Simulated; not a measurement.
## MoS2: field-gradient calculation

- system: MoS2 (P1, 3 atoms in the cell)
- method: DFT, LDA, PAW with the program's default frozen-core files, scalar-relativistic, no spin polarisation

The structure derives from an entry of the Crystallography Open Database. It belongs to a series of runs on one base structure; here: equal xy, yz and zx shear strains of +1 %, PAW files. Figures and captions count atoms from 1; the log counts them from 0 in places.

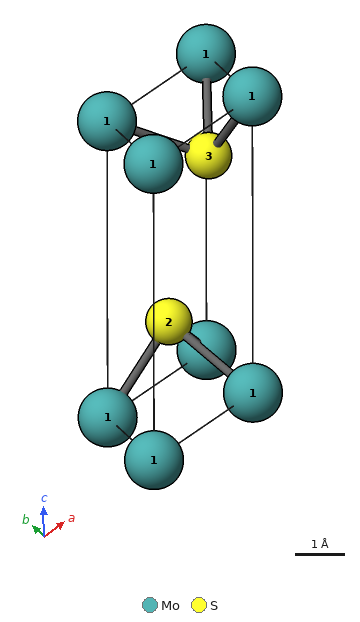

Figure 1. The input geometry (ball-and-stick view of the reduced cell, seen slightly off an axis; atoms are numbered from 1 in the order of the input). An atom can appear more than once, as a periodic image. Near neighbours in the periodic cell (some may lie outside the picture): Mo has 6 S at 2.35 to 2.39 Å; S has 3 Mo at 2.35 to 2.39 Å.

### Summary

| quantity | value |
| --- | --- |
| outcome | converged |
| space group (tolerance 0.01 Å) | P1 (1) |
| electrons treated | 26 |
| free energy | −6584.8314 eV |
| Fermi energy | 11.284 eV |
| pressure | 1.47 GPa |
| field gradient V_zz (10²¹ V/m²) | Mo −9.33, S −6.43, S −6.27 |
| largest force (length of the vector) | 0.871 eV/Å |
| hardware | 1 thread of Intel Xeon (Sapphire Rapids), 16 GiB of memory available, shared host |
| wall time | 2.2 min |
| peak memory | 1.7 GiB |

### Remarks

The program warns: the field gradients leave out spin–orbit coupling.

### Input file
```yaml
crystal:
  lattice:
    - [1.6166824051, 0.9516038085, 6.1358029001]
    - [-1.5463183085, 0.9357888049, 6.1199878965]
    - [0.0214858534, -1.7955426634, 6.1141992034]
  atoms:
    - { symbol: Mo, position: [0.0, 0.0, 0.0] }
    - { symbol: S, position: [0.7484, 0.7484, 0.7484] }
    - { symbol: S, position: [0.5849, 0.5849, 0.5849] }
kpoints:
  mp_grid: { grid: [15, 15, 15] }
scf:
  occupations: { method: fermi_dirac, width: 0.05 }
hamiltonian:
  xc: lda
  pseudopotentials: { kind: paw }
output:
  forces: true
  stress: true
  eigenvalues: true
  efg: { contact_densities: true }
  write_density: true
  write_potential: true
  elf: true
  volumetric_format: npy
```

Launch command:
```bash
dft run input.yaml --threads 1 --pin off --max-ram 4096MiB --backend cpu --events-out ev --progress --plain --runs-dir out
```

### The program's output
```
basis.fft_grid_basis auto: the FFT boxes are laid along the combinations [[1, -1, 0], [0, 1, 0], [0, -1, 1]] of the cell's own vectors, 3.163, 6.381 and 3.149 Å long. The dense box has 24×45×24 points. Along the cell's own vectors, as sized, it would have 45×45×45, 3.52 times as many. basis.fft_grid_basis: typed keeps the cell's own vectors: state it where this run's energies or levels are differenced outside the engine with another run's, or held beside a run that keeps those vectors. Those combinations have planes normal to reciprocal vector 3, as the cell's own vectors have. Each planar average written beside output.write_density, output.write_potential has a row for each plane of the box: 24. The volumetric files lie along those combinations, not along the cell's own vectors: a cube or XSF file states them, and fields.json those of NumPy files.
Mo: output.efg is read without spin–orbit coupling, which moves field gradients at and beside such atoms by some per cent and up to a factor of two; PAW files take it under magnetization.noncollinear and magnetization.spin_orbit
Engine: dft, x86_64-unknown-linux-gnu
Pseudopotentials: kind: paw
Pseudopotential: Mo, paw, valence charge 14, recommended cutoff 420 eV (normal), Mo.paw
Pseudopotential: S, paw, valence charge 6, recommended cutoff 420 eV (normal), S.paw
Functional definition: SPW92
  exchange = slater_x
  correlation = pw_c
Crystal: 3 atoms, lattice volume = 53.050 Å³
Basis set: ecut = 420 eV, 1019 PW (Γ), FFT grids on a1−a2, a2, −a2+a3
Bands: 17, of which v1, the nominal top of the filled ones, is band 13 counted from 1 (12 counted from 0)
Symmetry: 1 space group operations
Space group: P1 (ITA 1), of the structure as read, at distance tolerance 3.8e-5 Å
k-points: 1688 of 3375 (time reversal used)
Non-local potential: Mo, projectors of the file, l = 0: 3, l = 1: 2, l = 2: 2, l = 3: 1
Non-local potential: S, projectors of the file, l = 0: 2, l = 1: 2, l = 2: 2
PAW form: soft (Blöchl's): semilocal exchange-correlation on the pseudo side does not see the compensation charge
PAW frozen core: Mo, regenerated for the run's functional, and the local potential with it (the file was generated under x = pbe(κ = 0.804, μ = 0.2195149727645171), c = pbe(β = 0.06672455060314922))
PAW frozen core: S, regenerated for the run's functional, and the local potential with it (the file was generated under x = pbe(κ = 0.804, μ = 0.2195149727645171), c = pbe(β = 0.06672455060314922))
PAW one-centre angular grid: Mo, 590 points (default); XC on 64 Gauss nodes
PAW one-centre angular grid: S, 110 points (default); XC on 64 Gauss nodes
Initial density: superposition of atomic densities (neutral atoms: chi_scale 0, normalization atom), corrected by the library's trained network
Initial wavefunctions: pseudopotential atomic-orbital guess
Functional: x = slater, c = lda
SCF iter   1: F=—  HF=-6584.831630 eV  |F-HF|=—  |Δ(HF+E_count)|=         —  Δρ=7.78e-3  dr2=1.70e-2  ethr=1.77e-3  ⟨swp⟩=5.9  Hψ=157900  notcnv=0
preconditioner: auto → none  [insulator: Δε(μ)=0.588 eV  Ē_g=8.318 eV  σ=0.050 eV  W_gap=0.99  n_scr=16 (ndim 8)  ℏωp=21.6 eV  f_vac=0.020  D(μ)=0.00/eV (n_scr^D=0)  ε∞_Penn≈7.8]
SCF iter   2: F=—  HF=-6584.835530 eV  |F-HF|=—  |Δ(HF+E_count)|=   3.90e-3  Δρ=5.68e-3  dr2=3.07e-2  ethr=6.55e-5  ⟨swp⟩=2.9  Hψ=67853  notcnv=0
SCF iter   3: F=—  HF=-6584.832989 eV  |F-HF|=—  |Δ(HF+E_count)|=   2.54e-3  Δρ=3.79e-3  dr2=1.30e-2  ethr=6.55e-5  ⟨swp⟩=2.0  Hψ=47068  notcnv=0
SCF iter   4: F=—  HF=-6584.831664 eV  |F-HF|=—  |Δ(HF+E_count)|=   1.32e-3  Δρ=1.72e-3  dr2=2.00e-3  ethr=4.99e-5  ⟨swp⟩=1.0  Hψ=28696  notcnv=0
SCF iter   5: F=—  HF=-6584.831438 eV  |F-HF|=—  |Δ(HF+E_count)|=   2.26e-4  Δρ=4.11e-4  dr2=1.01e-4  ethr=7.71e-6  ⟨swp⟩=1.6  Hψ=29932  notcnv=0
SCF iter   6: F=—  HF=-6584.831430 eV  |F-HF|=—  |Δ(HF+E_count)|=   7.59e-6  Δρ=1.13e-4  dr2=3.50e-6  ethr=3.90e-7  ⟨swp⟩=2.2  Hψ=38101  notcnv=0
SCF iter   7: F=—  HF=-6584.831430 eV  |F-HF|=—  |Δ(HF+E_count)|=   3.45e-7  Δρ=3.68e-5  dr2=1.53e-6  ethr=1.35e-8  ⟨swp⟩=2.0  Hψ=43888  notcnv=0
SCF iter   8: F=—  HF=-6584.831430 eV  |F-HF|=—  |Δ(HF+E_count)|=   2.07e-7  Δρ=1.23e-5  dr2=1.61e-7  ethr=5.88e-9  ⟨swp⟩=2.0  Hψ=39170  notcnv=0
SCF iter   9: F=-6584.831430 eV  HF=-6584.831430 eV  |F-HF|=7.74e-10  |Δ(HF+E_count)|=   2.54e-8  Δρ=1.38e-6  dr2=1.15e-9  ethr=3.85e-10  ⟨swp⟩=9.0  Hψ=175842  notcnv=0
SCF 1 converged in 9 iterations: F = -6584.831430 eV  dr2 = 1.15e-9
  greatest PAW one-centre occupation: 0.999 electrons in one spin orbital (limit 2), on the Mo atom at site 0 (counted from 0), in its partial waves of l = 0
SCF converged after 9 iterations
Free energy (F): -6584.831430 eV
Harris-Foulkes:  -6584.831430 eV  (|F-HF|=7.74e-10)
Internal energy: -6584.831418 eV  (E = F + TS)
E sigma→0 (E₀):  -6584.831424 eV
Entropy (-TS):   -0.000012 eV (-0.004 meV/atom)
Fermi energy:    11.284150 eV
--- Per-component energies (eV) ---
  E_band       = -160.042117
  E_kinetic    = 660.497686
  E_local      = -2037.093687  (includes V_loc(G=0)·N_el)
  E_nonlocal   = 206.526893
  E_hartree    = 787.621200
  E_xc         = -377.060866
  E_vxc        = -406.886325  (∫ρ·V_xc dr)
  E_paw        = -4226.998812  (= ΣΔE_a)
  E_vpaw       = -158.327824  (= ΣTr[D̂ρ^β])
  E_aug_tail   = 0.000020  (compensation charges beyond the density's cutoff)
  E_ewald      = -1599.103064
  E_core_change = 0.779211  (= ΣΔE_core)
  E_smearing   = -0.000012  (= −TS)
  E_closure    = 0.000000  (closes the sum)
  Σ components = -6584.831430   (vs F -6584.831430, Δ=0.00e0)
--- Forces (eV/Å), atoms counted from 1 ---
  atom   1  Mo     0.07731444    -0.00179691    -0.01052013
  atom   2  S     -0.19536868    -0.15650052     0.83392835
  atom   3  S      0.11805605     0.15829758    -0.82341258
  max |Σ_I F_I| component: 4.36e-6 eV/Å
--- Stress (GPa, compression-positive) ---
       -0.959673      -0.882926      -1.512078
       -0.882926      -0.918112      -1.497045
       -1.512078      -1.497045       6.292091
  P = ⅓ Tr σ = 1.4714 GPa (14.714 kbar)
--- PAW observables at the nuclei: V_zz in 10²¹ V/m², potentials from the cell's mean, atoms counted from 1 ---
  atom   1  Mo V_zz =    -9.329455   η = 0.1302   by run symmetry: allowed
            electrostatic potential = -6351.632616 V   contact ρ = 592713.833090 e/Å³
  atom   2  S  V_zz =    -6.427617   η = 0.0540   by run symmetry: allowed
            electrostatic potential = -1637.056650 V   contact ρ = 19607.362384 e/Å³
  atom   3  S  V_zz =    -6.270229   η = 0.0434   by run symmetry: allowed
            electrostatic potential = -1637.051447 V   contact ρ = 19607.406947 e/Å³
--- Band table (eV; the first three rows and the last of 1688) ---
  k-point 0: bands = ["-50.5450", "-24.7866", "-24.5645", "-24.5500", "-4.3112", "-2.4438", "3.7589", "7.0896", "7.2068", "8.3397", "8.3745", "9.7226", "9.8059", "12.8589", "12.9429", "13.3946", "13.4876"]
  k-point 1: bands = ["-50.5431", "-24.7829", "-24.5786", "-24.5589", "-4.2401", "-2.4259", "3.8393", "6.9921", "7.2353", "8.1180", "8.2472", "9.6940", "9.9384", "12.8255", "13.0305", "13.1959", "13.3676"]
  k-point 2: bands = ["-50.5379", "-24.7724", "-24.6291", "-24.5729", "-4.0337", "-2.3739", "4.0585", "6.6450", "7.4369", "7.6124", "7.9636", "9.6423", "9.9861", "12.6653", "12.8443", "13.1349", "13.3783"]
  k-point 1687: bands = ["-50.5039", "-24.9727", "-24.7024", "-24.6424", "-2.3349", "-1.9714", "4.0449", "5.2824", "5.7349", "6.7087", "8.6232", "9.1106", "9.3413", "12.3796", "12.8476", "14.3210", "14.5727"]
```

### File rho_z.tsv
```
# z_ang	rho[e/angstrom^3]
# format = dft-planar-average/11
# lattice	1.616682405	0.951603809	6.135802900
# lattice	-1.546318309	0.935788805	6.119987896
# lattice	0.021485853	-1.795542663	6.114199203
# sites	3
# site	42	0.000000000	0.000000000	0.000000000
# site	16	0.068740503	0.068740503	13.748100516
# site	16	0.053723036	0.053723036	10.744607151
0.000000	7.296491e-1
0.265518	6.825848e-1
0.531036	6.168136e-1
0.796554	5.350537e-1
1.062072	4.456992e-1
1.327590	3.631975e-1
1.593108	3.021059e-1
1.858625	2.703213e-1
2.124143	2.664670e-1
2.389661	2.818830e-1
2.655179	3.064515e-1
2.920697	3.336779e-1
3.186215	3.605958e-1
3.451733	3.863257e-1
3.717251	4.113282e-1
3.982769	4.363142e-1
4.248287	4.637937e-1
4.513805	4.994543e-1
4.779323	5.483210e-1
5.044841	6.095309e-1
5.310359	6.740755e-1
5.575876	7.272192e-1
5.841394	7.559570e-1
6.106912	7.556949e-1
```

### File v_z.tsv
```
# z_ang	v_es[eV]	v_tot[eV]
# format = dft-planar-average/11
# xc	lda
# density_cutoff_ev	1680
# datasets	Mo=:simpson_from_first_knot:soft:shift=-1654400	S=:simpson_from_first_knot:soft:shift=-1176600
# lattice	1.616682405	0.951603809	6.135802900
# lattice	-1.546318309	0.935788805	6.119987896
# lattice	0.021485853	-1.795542663	6.114199203
# sites	3
# site	42	0.000000000	0.000000000	0.000000000
# site	16	0.068740503	0.068740503	13.748100516
# site	16	0.053723036	0.053723036	10.744607151
0.000000	2.341868e0	-9.190507e0
0.265518	3.395631e0	-7.755811e0
0.531036	4.531717e0	-6.227602e0
0.796554	5.729350e0	-4.648947e0
1.062072	6.972192e0	-3.064091e0
1.327590	8.169639e0	-1.597246e0
1.593108	9.176747e0	-4.253014e-1
1.858625	9.791658e0	2.291278e-1
2.124143	9.869750e0	2.178372e-1
2.389661	9.446001e0	-4.137868e-1
2.655179	8.689658e0	-1.480346e0
2.920697	7.730853e0	-2.825583e0
3.186215	6.626948e0	-4.347224e0
3.451733	5.457601e0	-5.917492e0
3.717251	4.355286e0	-7.377651e0
3.982769	3.400361e0	-8.641098e0
4.248287	2.567863e0	-9.729038e0
4.513805	1.829161e0	-1.066291e1
4.779323	1.229251e0	-1.138854e1
5.044841	8.334584e-1	-1.182649e1
5.310359	6.486764e-1	-1.195264e1
5.575876	6.606442e-1	-1.177784e1
5.841394	9.104260e-1	-1.128045e1
6.106912	1.472999e0	-1.041051e1
```

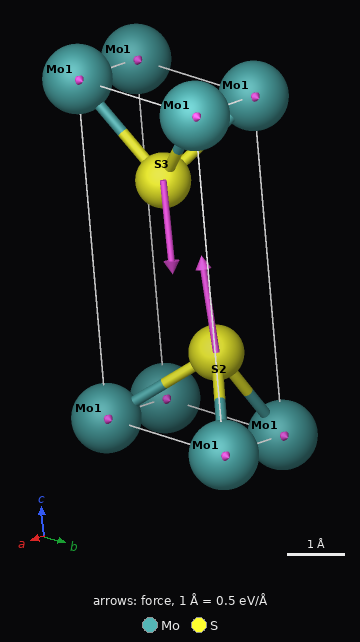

Figure 2. Forces on the atoms as pink arrows (ball-and-stick view of the reduced cell, seen slightly off an axis; atoms are numbered from 1 in the order of the input). The largest act on S2 (0.87 eV/Å); S3 (0.85 eV/Å). The geometry is not a stationary point of this energy.

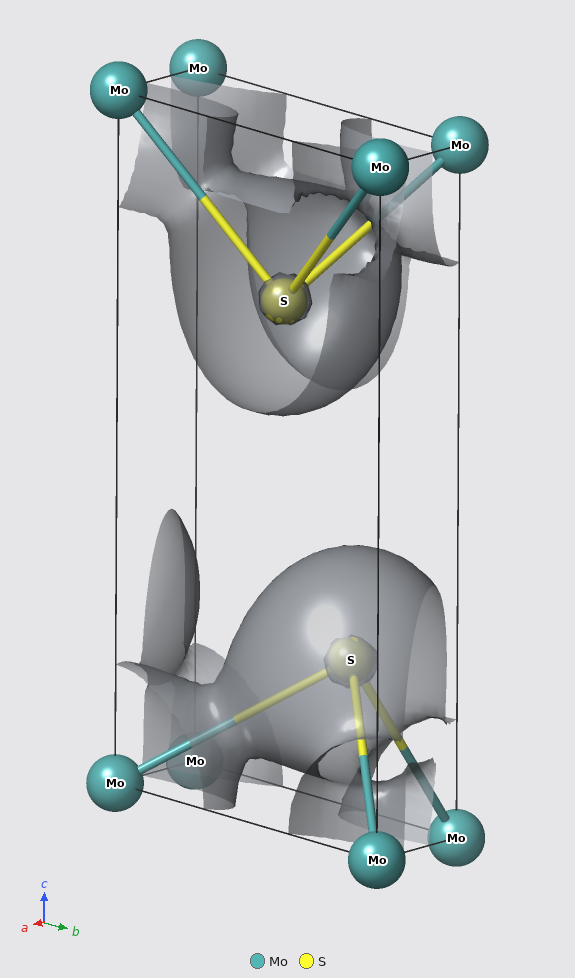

Figure 3. Isosurface of the valence pseudo-density at 0.5 e/Å³ (grey), seen at an oblique angle. Sticks mark near contacts. The outline is the cell set on symmetry axes. At this value the density is joined into sheets; it holds about 70 % of the electrons treated as valence (semicore included). On the grid the lowest density along these lines, outside the cores, is 0.67 e/Å³ (Mo–S, 2.35 Å). The fields are those of the smooth PAW valence density.

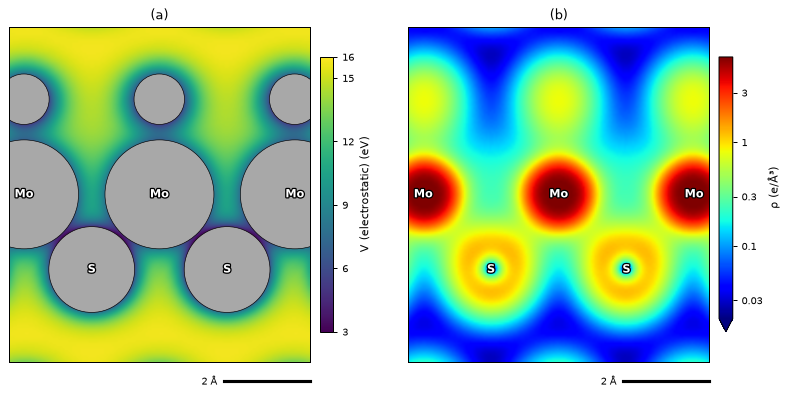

Figure 4. (a) electrostatic potential energy of an electron; (b) valence charge density (pseudo) on the (011) plane of the conventional cell. Grey discs, where drawn, cover atomic cores. Mo–S (2.35 Å): ρ is about 0.67 e/Å³ halfway. Away from the nuclei the density in this plane falls to 0.03 e/Å³ at its lowest. Outside the cores the potential energy rises away from the atoms and is highest about 2.0 Å from the nearest atoms; outside the discs it spans about 13 eV, and its zero is arbitrary.
